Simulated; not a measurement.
## Single-point calculation of ZrBr

The run: single-point calculation of ZrBr (R-3m, 4 atoms in the cell). Method and program: DFT, PBE, dispersion d3bjatm, plane waves, PAW, no spin polarisation.

The structure derives from an entry of the Crystallography Open Database.

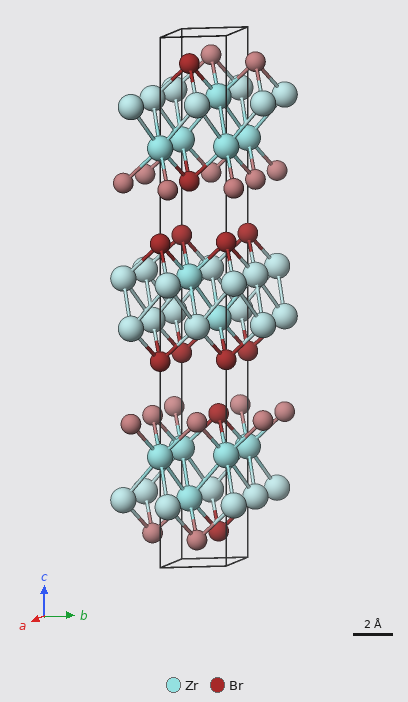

Fig. 1: The structure as given in the input (ball-and-stick view of the cell 3 times as large as that of the calculation, set on its symmetry axes, seen slightly off an axis; neighbours outside the cell are drawn fainter).

Input:
```yaml
crystal:
  lattice:
    - [1.7313322786, 0.9995851571, 9.1778023944]
    - [-1.7313322786, 0.9995851571, 9.1778023944]
    - [0.0, -1.9991703143, 9.1778023944]
  atoms:
    - { symbol: Zr, position: [0.209037664, 0.209037664, 0.209037664] }
    - { symbol: Zr, position: [0.790962336, 0.790962336, 0.790962336] }
    - { symbol: Br, position: [0.3890234639, 0.3890234639, 0.3890234639] }
    - { symbol: Br, position: [0.6109765361, 0.6109765361, 0.6109765361] }
basis:
  ecutwfc: 420
kpoints:
  mp_grid: { grid: [15, 15, 15] }
hamiltonian:
  xc: pbe
  dispersion: d3bjatm
scf:
  occupations: { method: gaussian, width: 0.01 }
output:
  forces: true
  eigenvalues: true
  stress: true
accuracy: medium
```

Hardware: 1 thread of an x86-64 CPU, shared host.

Launched with:
```bash
dft run input.yaml --threads 1 --pin off --max-ram 2560MiB --backend cpu --events-out ev --progress --plain --runs-dir out
```

Output:
```
basis.fft_grid_basis auto: the FFT boxes are laid along the combinations [[1, 0, -1], [0, 1, -1], [0, 0, 1]] of the cell's own vectors, 3.463, 3.463 and 9.393 Å long. The dense box has 24×24×64 points. Along the cell's own vectors, as sized, it would have 64×64×64, 7.11 times as many. Of the 12 symmetry operations that the crystal satisfies within crystal.symmetry.tolerance (time reversal apart; of a slab, those that keep its plane) the dense box along the cell's own vectors carries 12, and the one as laid loses 8 of those. basis.fft_grid_basis: typed keeps the cell's own vectors: state it where this run's energies or levels are differenced outside the engine with another run's, or held beside a run that keeps those vectors.
Engine: dft, x86_64-unknown-linux-gnu
Pseudopotentials: kind: paw
Pseudopotential: Zr, paw, valence charge 12, recommended cutoff 420 eV (normal), Zr.paw
Pseudopotential: Br, paw, valence charge 7, recommended cutoff 420 eV (normal), Br.paw
Functional definition: PBE
  parameter kappa = 0.804
  parameter beta = 0.06672455060314922
  exchange = pbe_x(kappa = kappa, mu = beta*pi^2/3)
  correlation = pbe_c(beta = beta)
Crystal: 4 atoms, lattice volume = 95.299 Å³
Basis set: ecut = 420 eV, 1861 PW (Γ), FFT grids on a1−a3, a2−a3, a3, exchange–correlation on 48×48×128 points (8 copies of the dense FFT grid, shifted against one another)
Bands: 23, of which v1, the nominal top of the filled ones, is band 19 counted from 1 (18 counted from 0)
Symmetry: 12 space group operations
Space group: R-3m (ITA 166), of the structure as read, at distance tolerance 4.6e-5 Å
k-points: 344 of 3375
Non-local potential: Zr, projectors of the file, l = 0: 3, l = 1: 2, l = 2: 2, l = 3: 2
Non-local potential: Br, projectors of the file, l = 0: 2, l = 1: 2, l = 2: 2
PAW form: soft (Blöchl's): semilocal exchange-correlation on the pseudo side does not see the compensation charge
PAW one-centre angular grid: Zr, 590 points (default); XC on 64 Gauss nodes
PAW one-centre angular grid: Br, 110 points (default); XC on 64 Gauss nodes
Initial density: superposition of atomic densities (neutral atoms: chi_scale 0, normalization atom), corrected by the library's trained network
Initial wavefunctions: pseudopotential atomic-orbital guess
Functional: x = pbe(κ = 0.804, μ = 0.2195149727645171), c = pbe(β = 0.06672455060314922)
SCF iter   1: F=—  HF=-13939.473089 eV  |F-HF|=—  |Δ(HF+E_count)|=         —  Δρ=3.69e-3  dr2=1.83e-2  ethr=1.77e-3  ⟨swp⟩=6.6  Hψ=39967  notcnv=0
preconditioner: auto → LDOS  [insulator: Δε(μ)=0.015 eV  Ē_g=7.567 eV  σ=0.010 eV  W_gap=0.51  n_scr=24 (ndim 8)  ℏωp=17.8 eV  f_vac=0.012  D(μ)=1.51/eV (n_scr^D=4)  ε∞_Penn≈6.6  β→1.0]
SCF iter   2: F=—  HF=-13939.480593 eV  |F-HF|=—  |Δ(HF+E_count)|=   7.50e-3  Δρ=2.36e-3  dr2=2.76e-2  ethr=4.82e-5  ⟨swp⟩=3.3  Hψ=18246  notcnv=0  defer=8
SCF iter   3: F=—  HF=-13939.476717 eV  |F-HF|=—  |Δ(HF+E_count)|=   3.88e-3  Δρ=9.43e-4  dr2=4.34e-3  ethr=4.82e-5  ⟨swp⟩=2.5  Hψ=12572  notcnv=0  defer=8
SCF iter   4: F=—  HF=-13939.475963 eV  |F-HF|=—  |Δ(HF+E_count)|=   7.54e-4  Δρ=1.90e-4  dr2=1.12e-4  ethr=1.14e-5  ⟨swp⟩=2.0  Hψ=12332  notcnv=0  defer=8
SCF iter   5: F=—  HF=-13939.475946 eV  |F-HF|=—  |Δ(HF+E_count)|=   1.66e-5  Δρ=4.03e-5  dr2=2.46e-6  ethr=2.94e-7  ⟨swp⟩=2.0  Hψ=10721  notcnv=0  defer=8
SCF iter   6: F=—  HF=-13939.475948 eV  |F-HF|=—  |Δ(HF+E_count)|=   1.31e-6  Δρ=1.09e-5  dr2=1.15e-7  ethr=6.48e-9  ⟨swp⟩=2.1  Hψ=12826  notcnv=0  defer=8
SCF iter   7: F=-13939.475948 eV  HF=-13939.475948 eV  |F-HF|=3.02e-9  |Δ(HF+E_count)|=   3.45e-8  Δρ=3.08e-6  dr2=6.80e-9  ethr=2.63e-10  ⟨swp⟩=5.5  Hψ=31574  notcnv=0
SCF 1 converged in 7 iterations: F = -13939.475948 eV  dr2 = 6.80e-9
  greatest PAW one-centre occupation: 0.996 electrons in one spin orbital (limit 2), on the Zr atom at site 1 (counted from 0), in its partial waves of l = 0
```

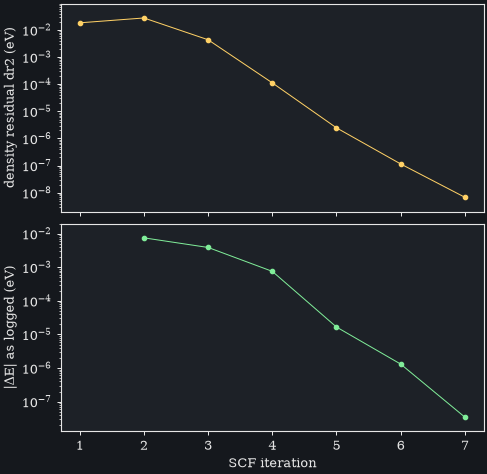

Fig. 2: Convergence of the self-consistent field: density residual dr2 and size of the energy change against the SCF iteration. The residual falls almost steadily, with no more than small rises.

```
SCF converged after 7 iterations
Free energy (F): -13939.475948 eV
Harris-Foulkes:  -13939.475948 eV  (|F-HF|=3.02e-9)
Internal energy: -13939.475807 eV  (E = F + TS)
E sigma→0 (E₀):  -13939.475878 eV
Entropy (-TS):   -0.000140 eV (-0.035 meV/atom)
Fermi energy:    11.062275 eV
--- Per-component energies (eV) ---
  E_band       = -251.090998
  E_kinetic    = 934.780425
  E_local      = -2326.389631  (includes V_loc(G=0)·N_el)
  E_nonlocal   = 300.630349
  E_hartree    = 807.265667
  E_xc         = -853.572715
  E_vxc        = -590.776065  (∫ρ·V_xc dr)
  E_paw        = -10401.350585  (= ΣΔE_a)
  E_vpaw       = -183.866222  (= ΣTr[D̂ρ^β])
  E_aug_tail   = 0.000047  (compensation charges beyond the density's cutoff)
  E_ewald      = -2399.326376
  E_disp       = -1.512987  (pairwise vdW)
  E_smearing   = -0.000140  (= −TS)
  E_closure    = -0.000000  (closes the sum)
  Σ components = -13939.475948   (vs F -13939.475948, Δ=0.00e0)
--- Forces (eV/Å), atoms counted from 1 ---
  atom   1  Zr     0.00000000     0.00000000    -0.05831396
  atom   2  Zr     0.00000000    -0.00000000     0.05831396
  atom   3  Br     0.00000000     0.00000000    -0.00648496
  atom   4  Br     0.00000000    -0.00000000     0.00648496
  max |Σ_I F_I| component: 1.73e-18 eV/Å
--- Stress (GPa, compression-positive) ---
        1.746872      -0.000000       0.000000
        0.000000       1.746872       0.000000
        0.000000       0.000000       1.540264
  P = ⅓ Tr σ = 1.6780 GPa (16.780 kbar)
--- Band table (eV; the first three rows and the last of 344) ---
  k-point 0: bands = ["-38.5354", "-38.4278", "-16.9212", "-16.3817", "-16.3641", "-16.3641", "-16.2359", "-16.2359", "-6.5694", "-6.2513", "3.8950", "5.4743", "7.3881", "7.3881", "7.6036", "7.6036", "8.2305", "9.3909", "11.2078", "11.2078", "11.6663", "11.7769", "11.7769"]
  k-point 1: bands = ["-38.5328", "-38.4272", "-16.9144", "-16.4302", "-16.3699", "-16.3336", "-16.2518", "-16.2377", "-6.5388", "-6.2278", "3.9582", "5.5094", "7.1833", "7.2848", "7.3468", "7.5743", "8.3834", "9.3663", "11.0611", "11.2192", "11.7187", "11.8337", "11.8366"]
  k-point 2: bands = ["-38.5253", "-38.4259", "-16.8953", "-16.5014", "-16.3859", "-16.3193", "-16.2896", "-16.2432", "-6.4508", "-6.1606", "4.1360", "5.5985", "6.6076", "6.7110", "7.2370", "7.4825", "8.5873", "9.3136", "10.7382", "11.2854", "11.7188", "12.0054", "12.0083"]
  k-point 343: bands = ["-38.5328", "-38.4272", "-16.9141", "-16.4304", "-16.3699", "-16.3337", "-16.2518", "-16.2377", "-6.5127", "-6.2565", "4.2447", "4.9999", "7.2428", "7.3018", "7.4516", "7.4613", "8.9422", "9.0525", "11.0294", "11.1968", "11.7376", "11.7679", "11.8976"]
```

Results in brief:

```csv
quantity,value
outcome,converged
space group (tolerance 0.01 Å),R-3m (166)
electrons treated,38
free energy,−13939.4759 eV
Fermi energy,11.062 eV
gap on the k-point mesh,none (metallic)
pressure,1.68 GPa
largest force (length of the vector),0.058 eV/Å
wall time,19 s
peak memory,0.82 GiB
```

Settings chosen away from the usual ones: scf.occupations.width set to 0.01 (from 0.1); accuracy set to medium; hamiltonian.dispersion set to d3bjatm (from d3bj).
